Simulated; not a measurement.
# Ac2O3: doping and the phonons, part 2 of 3

Wanted: phonon shifts of Ac2O3 against carrier density.

DFT PBEsol, scalar-relativistic, plane waves, PAW.

So far: Set-up; The cell as tabulated.

The database entry behind the starting cell is an old determination (1949), so it need not match the best structure at ambient conditions.

### Step 3. Self-consistent run, charge -0.2 e/cell

A single point: the atoms stay put, and the electrons are solved self-consistently.

File input.yaml:

```yaml
crystal:
  lattice:
    - [4.0800002036, 0.0, 0.0]
    - [-2.0400001018, 3.5333838237, 0.0]
    - [0.0, 0.0, 6.3]
  atoms:
    - { symbol: Ac, position: [0.3333333333, 0.6666666667, 0.2459560905] }
    - { symbol: Ac, position: [0.6666666667, 0.3333333333, 0.7540439095] }
    - { symbol: O, position: [0.0, 0.0, 0.0] }
    - { symbol: O, position: [0.3333333333, 0.6666666667, 0.6436315944] }
    - { symbol: O, position: [0.6666666667, 0.3333333333, 0.3563684056] }
total_charge: -0.2
kpoints:
  mp_grid: { grid: [9, 9, 6] }
hamiltonian:
  xc: pbesol
scf:
  occupations: { method: fermi_dirac, width: 0.026 }
  n_extra_bands: 11
output:
  forces: true
  stress: true
  eigenvalues: true
  populations: true
```

The run is started by

```bash
> dft run input.yaml --threads 4 --pin off --max-ram 9216MiB --backend cpu --events-out ev --progress --plain --runs-dir out
```

Numbers of over 12 decimals in the logs are rounded to 6 here.

Output:

```text
[...]
Crystal: 5 atoms, lattice volume = 90.822 Å³
Basis set: ecut = 590 eV, 2917 PW (Γ), exchange–correlation on 80×80×120 points (8 copies of the dense FFT grid, shifted against one another)
Bands: 42, of which v1, the nominal top of the filled ones, is band 30 counted from 1 (29 counted from 0)
Symmetry: 12 space group operations
[...]
k-points: 62 of 486
[...]
SCF iter   1: F=—  HF=-33407.288302 eV  |F-HF|=—  |Δ(HF+E_count)|=         —  Δρ=1.01e-1  dr2=8.67e0  ethr=3.10e-3  ⟨swp⟩=12.7  Hψ=16554  notcnv=0  defer=18
[...]
SCF iter  11: F=-33405.334124 eV  HF=-33405.334124 eV  |F-HF|=1.07e-8  |Δ(HF+E_count)|=   1.37e-7  Δρ=5.15e-6  dr2=2.92e-8  ethr=1.66e-10  ⟨swp⟩=19.8  Hψ=19258  notcnv=0
SCF 1 converged in 11 iterations: F = -33405.334124 eV  dr2 = 2.92e-8
[...]
SCF converged after 11 iterations
Free energy (F): -33405.334124 eV
[...]
Internal energy: -33405.329852 eV  (E = F + TS)
E sigma→0 (E₀):  -33405.331988 eV
Entropy (-TS):   -0.004272 eV (-0.854 meV/atom)
Fermi energy:    15.662804 eV
[...]
--- Forces (eV/Å), atoms counted from 1 ---
  atom   1  Ac     0.00000000    -0.00000000     0.09851252
  atom   2  Ac    -0.00000000     0.00000000    -0.09851252
  atom   3  O      0.00000000    -0.00000000     0.00000000
  atom   4  O     -0.00000000    -0.00000000     0.01909113
  atom   5  O      0.00000000     0.00000000    -0.01909113
  max |Σ_I F_I| component: 1.85e-17 eV/Å
--- Stress (GPa, compression-positive) ---
       -3.711953       0.000000      -0.000000
       -0.000000      -3.711953      -0.000000
       -0.000000      -0.000000      -3.969761
  P = ⅓ Tr σ = -3.7979 GPa (-37.979 kbar)
--- Band table (eV; the first three rows and the last of 62) ---
  k-point 0: bands = [... 26 lower, 9.8870, 11.2647, 11.2647, 11.5003, 15.1448, 16.7732, 16.7732, 17.0485, ... 8 higher]
  k-point 1: bands = [... 26 lower, 10.1748, 11.2963, 11.2963, 11.3035, 15.4410, 16.8526, 16.8526, 17.1069, ... 8 higher]
  k-point 2: bands = [... 26 lower, 10.3674, 10.9237, 11.3641, 11.3641, 16.0837, 17.0310, 17.0310, 17.4614, ... 8 higher]
  k-point 61: bands = [... 26 lower, 11.4008, 11.4942, 11.4942, 11.5770, 16.0537, 17.1262, 17.6224, 17.6224, ... 8 higher]
--- Löwdin populations: 5 sites ---
  site symbol       q [e]
     0     Ac     20.4094
     1     Ac     20.4094
     2      O      6.5255
     3      O      6.3893
     4      O      6.3893
  spilling = 0.001282 (of n_electrons = 60.200000)
```

Wall time 12 s (4 threads of Arm Neoverse V1, shared host); peak memory 0.77 GiB.

Reading the cycles: dr2 is the Hartree energy of the density residual (eV), the measure of convergence; HF is the Harris–Foulkes estimate of the energy, which meets the free energy F at convergence.

Numbers from this step:

```
free energy             : -33405.3341 eV
energy at zero smearing : -33405.3320 eV
smearing term TS        : 0.004272 eV
energy per atom         : -6681.0664 eV
```

Force by atom:

| atom | x (eV/Å) | y (eV/Å) | z (eV/Å) | size |
| --- | --- | --- | --- | --- |
| Ac1 | 0.0000 | 0.0000 | 0.0985 | 0.0985 |
| Ac2 | 0.0000 | 0.0000 | -0.0985 | 0.0985 |
| O3 | 0.0000 | 0.0000 | 0.0000 | 0.0000 |
| O4 | 0.0000 | 0.0000 | 0.0191 | 0.0191 |
| O5 | 0.0000 | 0.0000 | -0.0191 | 0.0191 |

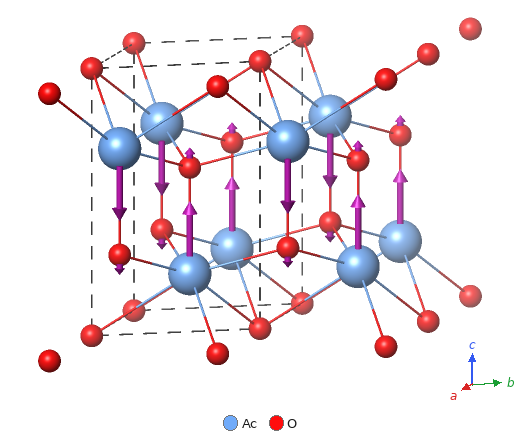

Force as arrows, the longest 0.0985 eV/Å. Bonds to atoms that aren't drawn are left out. 2×2×1 cells are drawn. Some periodic images of atoms are drawn too.

### Step 4. Phonons, charge -0.2 e/cell

Phonons follow from the second derivative of the energy, found here by linear response.

input.yaml, as its differences from that of step 3:

```diff
@@ -20,5 +20,4 @@
 output:
-  forces: true
-  stress: true
   eigenvalues: true
-  populations: true
+phonons:
+  method: dfpt
```

Output:

```text
[...]
Crystal: 5 atoms, lattice volume = 90.822 Å³
Basis set: ecut = 590 eV, 2917 PW (Γ), exchange–correlation on 80×80×120 points (8 copies of the dense FFT grid, shifted against one another)
Bands: 42, of which v1, the nominal top of the filled ones, is band 30 counted from 1 (29 counted from 0)
Symmetry: 12 space group operations
k-points: 140 of 486 (irreducible under 2 space group operations, time reversal used)
[...]
SCF iter   1: F=—  HF=-33407.288314 eV  |F-HF|=—  |Δ(HF+E_count)|=         —  Δρ=1.01e-1  dr2=8.67e0  ethr=3.10e-3  ⟨swp⟩=12.6  Hψ=37656  notcnv=0  defer=47
[...]
SCF iter  15: F=-33405.334124 eV  HF=-33405.334124 eV  |F-HF|=1.46e-11  |Δ(HF+E_count)|=  1.46e-11  Δρ=7.92e-8  dr2=8.13e-12  ethr=1.00e-12  ⟨swp⟩=20.7  Hψ=46433  notcnv=0
SCF 1 converged in 15 iterations: F = -33405.334124 eV  dr2 = 8.13e-12
[...]
DFPT response loops at Γ: preconditioner auto → Kerker (q_TF=auto, 2.548 Å⁻¹) (partly filled bands, converged f_vac=0.030); β = 1.00, the filter's whole step (`scf.mixing.beta` (0.50) is not read by the response loops under this deck's `scf.mixing.preconditioner`; to damp them name `kerker` or `kerker_dos`, under which they read `scf.mixing.beta`, and type it under 1.00, their step now; both keys bind the ground state too); Broyden in place of MSR1
SCF converged after 15 iterations
Free energy (F): -33405.334124 eV
[...]
Internal energy: -33405.329852 eV  (E = F + TS)
E sigma→0 (E₀):  -33405.331988 eV
Entropy (-TS):   -0.004272 eV (-0.854 meV/atom)
Fermi energy:    15.662785 eV
[...]
--- Band table (eV; the first three rows and the last of 140) ---
  k-point 0: bands = [... 26 lower, 9.8870, 11.2648, 11.2648, 11.5004, 15.1448, 16.7731, 16.7731, 17.0485, ... 8 higher]
  k-point 1: bands = [... 26 lower, 10.1748, 11.2963, 11.2963, 11.3035, 15.4410, 16.8526, 16.8526, 17.1069, ... 8 higher]
  k-point 2: bands = [... 26 lower, 10.3674, 10.9238, 11.3642, 11.3642, 16.0837, 17.0310, 17.0310, 17.4614, ... 8 higher]
  k-point 139: bands = [... 26 lower, 11.0417, 11.0696, 11.4940, 11.7431, 16.4088, 16.9185, 17.4687, 18.4258, ... 8 higher]
--- Phonons (Γ-DFPT): 6 representative perturbations + reference, on 140 of 486 k-points (Σ response iterations 23) ---
  k mesh reduced under 2 symmetry operations, with k and −k counted as one. Each operation leaves every solved perturbation unchanged. A smaller set is not used because it would not reduce the number of displacements times k-points to solve
  ASR residual: 1.013e-4 → 0.000e0 eV/Å²; symmetrization residual: 1.439e-5 eV/Å²
  ASR residual per site (eV/Å²): 1.01e-4 1.01e-4 6.58e-5 7.53e-6 7.53e-6
  Γ frequencies (cm⁻¹): 0.00 0.00 0.00 77.23 77.23 138.95 166.64 166.64 175.97 318.14 335.97 335.97 348.34 348.34 391.30
  non-analytic LO–TO correction: not included (Born effective charges unavailable; polar crystals: no LO–TO splitting at Γ)
```

Run time: 3.5 min. Hardware: 4 threads; peak memory 2.9 GiB; 13 min of CPU time.

This step gave:

- point group: -3m

### Step 5. Self-consistent run, charge -0.05 e/cell

input.yaml, as its differences from that of step 4:

```diff
@@ -11,3 +11,3 @@
     - { symbol: O, position: [0.6666666667, 0.3333333333, 0.3563684056] }
-total_charge: -0.2
+total_charge: -0.05
 kpoints:
@@ -20,4 +20,5 @@
 output:
+  forces: true
+  stress: true
   eigenvalues: true
-phonons:
-  method: dfpt
+  populations: true
```

Output:

```text
[...]
Crystal: 5 atoms, lattice volume = 90.822 Å³
Basis set: ecut = 590 eV, 2917 PW (Γ), exchange–correlation on 80×80×120 points (8 copies of the dense FFT grid, shifted against one another)
Bands: 42, of which v1, the nominal top of the filled ones, is band 30 counted from 1 (29 counted from 0)
Symmetry: 12 space group operations
[...]
k-points: 62 of 486
[...]
k-point 2: bands = [... 26 lower, 10.4017, 10.9691, 11.4100, 11.4100, 16.1646, 17.0822, 17.0822, 17.5223, ... 8 higher]
  k-point 61: bands = [... 26 lower, 11.4469, 11.5421, 11.5421, 11.5926, 16.1240, 17.1800, 17.6733, 17.6733, ... 8 higher]
--- Löwdin populations: 5 sites ---
  site symbol       q [e]
     0     Ac     20.3426
     1     Ac     20.3426
     2      O      6.5210
     3      O      6.3843
     4      O      6.3843
  spilling = 0.001252 (of n_electrons = 60.050000)
[key lines of the parts left out:]
SCF converged after 10 iterations
Free energy (F): -33407.681120 eV
Fermi energy:    15.616607 eV
P = ⅓ Tr σ = -2.4047 GPa (-24.047 kbar)
```

Elapsed: 12 s, on 4 threads; peak memory 0.78 GiB; 45 s of CPU time.

### Step 6. Phonons, charge -0.05 e/cell

input.yaml, as its differences from that of step 5:

```diff
@@ -20,5 +20,4 @@
 output:
-  forces: true
-  stress: true
   eigenvalues: true
-  populations: true
+phonons:
+  method: dfpt
```

Output:

```text
[...]
Crystal: 5 atoms, lattice volume = 90.822 Å³
Basis set: ecut = 590 eV, 2917 PW (Γ), exchange–correlation on 80×80×120 points (8 copies of the dense FFT grid, shifted against one another)
Bands: 42, of which v1, the nominal top of the filled ones, is band 30 counted from 1 (29 counted from 0)
Symmetry: 12 space group operations
k-points: 140 of 486 (irreducible under 2 space group operations, time reversal used)
[...]
k-point 2: bands = [... 26 lower, 10.4017, 10.9691, 11.4101, 11.4101, 16.1645, 17.0822, 17.0822, 17.5224, ... 8 higher]
  k-point 139: bands = [... 26 lower, 11.0643, 11.1239, 11.5344, 11.7822, 16.4767, 16.9712, 17.5218, 18.4764, ... 8 higher]
[...]
ASR residual: 4.538e-5 → 0.000e0 eV/Å²; symmetrization residual: 6.963e-6 eV/Å²
  ASR residual per site (eV/Å²): 2.96e-5 2.96e-5 2.78e-5 4.54e-5 4.54e-5
[...]
[key lines of the parts left out:]
SCF converged after 15 iterations
Free energy (F): -33407.681120 eV
Fermi energy:    15.616568 eV
```

Wall time 3.4 min (4 threads); peak memory 2.9 GiB.

### Step 7. Self-consistent run, charge 0 e/cell

input.yaml, as its differences from that of step 6:

```diff
@@ -11,3 +11,2 @@
     - { symbol: O, position: [0.6666666667, 0.3333333333, 0.3563684056] }
-total_charge: -0.05
 kpoints:
@@ -20,4 +19,5 @@
 output:
+  forces: true
+  stress: true
   eigenvalues: true
-phonons:
-  method: dfpt
+  populations: true
```

Output:

```text
[...]
Crystal: 5 atoms, lattice volume = 90.822 Å³
Basis set: ecut = 590 eV, 2917 PW (Γ), exchange–correlation on 80×80×120 points (8 copies of the dense FFT grid, shifted against one another)
Bands: 41, of which v1, the nominal top of the filled ones, is band 30 counted from 1 (29 counted from 0)
Symmetry: 12 space group operations
[...]
k-points: 62 of 486
[...]
k-point 2: bands = [... 26 lower, 10.4143, 10.9848, 11.4251, 11.4251, 16.1987, 17.0989, 17.0989, 17.5429, ... 7 higher]
  k-point 61: bands = [... 26 lower, 11.4628, 11.5576, 11.5576, 11.6003, 16.1548, 17.1997, 17.6903, 17.6903, ... 7 higher]
--- Löwdin populations: 5 sites ---
  site symbol       q [e]
     0     Ac     20.3205
     1     Ac     20.3205
     2      O      6.5193
     3      O      6.3825
     4      O      6.3825
  spilling = 0.001242 (of n_electrons = 60.000000)
[key lines of the parts left out:]
SCF converged after 9 iterations
Free energy (F): -33408.458845 eV
Fermi energy:    13.576209 eV
P = ⅓ Tr σ = -1.9790 GPa (-19.790 kbar)
```

Elapsed: 11 s, on 4 threads; peak memory 0.76 GiB; 42 s of CPU time.

At this level the gap is 3.46 eV on the k-mesh of the self-consistent run, which can miss the band edges.

### Step 8. Phonons, charge 0 e/cell

input.yaml, as its differences from that of step 7:

```diff
@@ -19,5 +19,4 @@
 output:
-  forces: true
-  stress: true
   eigenvalues: true
-  populations: true
+phonons:
+  method: dfpt
```

Output:

```text
[...]
Crystal: 5 atoms, lattice volume = 90.822 Å³
Basis set: ecut = 590 eV, 2917 PW (Γ), exchange–correlation on 80×80×120 points (8 copies of the dense FFT grid, shifted against one another)
Bands: 41, of which v1, the nominal top of the filled ones, is band 30 counted from 1 (29 counted from 0)
Symmetry: 12 space group operations
k-points: 140 of 486 (irreducible under 2 space group operations, time reversal used)
[...]
k-point 2: bands = [... 26 lower, 10.4143, 10.9847, 11.4251, 11.4251, 16.1986, 17.0989, 17.0989, 17.5429, ... 7 higher]
  k-point 139: bands = [... 26 lower, 11.0738, 11.1408, 11.5480, 11.7955, 16.5056, 16.9898, 17.5406, 18.4932, ... 7 higher]
[...]
ASR residual: 1.300e-4 → 0.000e0 eV/Å²; symmetrization residual: 4.132e-6 eV/Å²
  ASR residual per site (eV/Å²): 1.30e-4 1.30e-4 4.53e-5 6.63e-5 6.63e-5
[...]
[key lines of the parts left out:]
SCF converged after 12 iterations
Free energy (F): -33408.458845 eV
Fermi energy:    13.576196 eV
```

Wall time 3.2 min (4 threads); peak memory 2.8 GiB; 12 min of CPU time.

### Step 9. Self-consistent run, charge 0.05 e/cell

input.yaml, as its differences from that of step 8:

```diff
@@ -11,2 +11,3 @@
     - { symbol: O, position: [0.6666666667, 0.3333333333, 0.3563684056] }
+total_charge: 0.05
 kpoints:
@@ -19,4 +20,5 @@
 output:
+  forces: true
+  stress: true
   eigenvalues: true
-phonons:
-  method: dfpt
+  populations: true
```

Output:

```text
[...]
Crystal: 5 atoms, lattice volume = 90.822 Å³
Basis set: ecut = 590 eV, 2917 PW (Γ), exchange–correlation on 80×80×120 points (8 copies of the dense FFT grid, shifted against one another)
Bands: 41, of which v1, the nominal top of the filled ones, is band 30 counted from 1 (29 counted from 0)
Symmetry: 12 space group operations
[...]
k-points: 62 of 486
[...]
k-point 2: bands = [... 26 lower, 10.4034, 10.9683, 11.3976, 11.3976, 16.2150, 17.1066, 17.1066, 17.5502, ... 7 higher]
  k-point 61: bands = [... 26 lower, 11.4462, 11.5287, 11.5287, 11.5913, 16.1716, 17.2121, 17.6920, 17.6920, ... 7 higher]
--- Löwdin populations: 5 sites ---
  site symbol       q [e]
     0     Ac     20.3071
     1     Ac     20.3071
     2      O      6.5095
     3      O      6.3765
     4      O      6.3765
  spilling = 0.001222 (of n_electrons = 59.950000)
[key lines of the parts left out:]
SCF converged after 9 iterations
Free energy (F): -33409.050858 eV
Fermi energy:    11.799825 eV
P = ⅓ Tr σ = -1.4730 GPa (-14.730 kbar)
```

It took 11 s on 4 threads; peak memory 0.77 GiB.

(Continued in part 3 of 3.)

[Launcher and loader lines and one remark on files are left out of these logs.]

[Logs are printed without paths, hosts, clocks, repeated set-up lines and the standing remarks that a program may print on its own settings, such as how far it seeks lower states.]

[Hosts, paths, dates, database ids (printed as entryN), source tags and the programs' standing remarks are cut or masked in the printed files.]
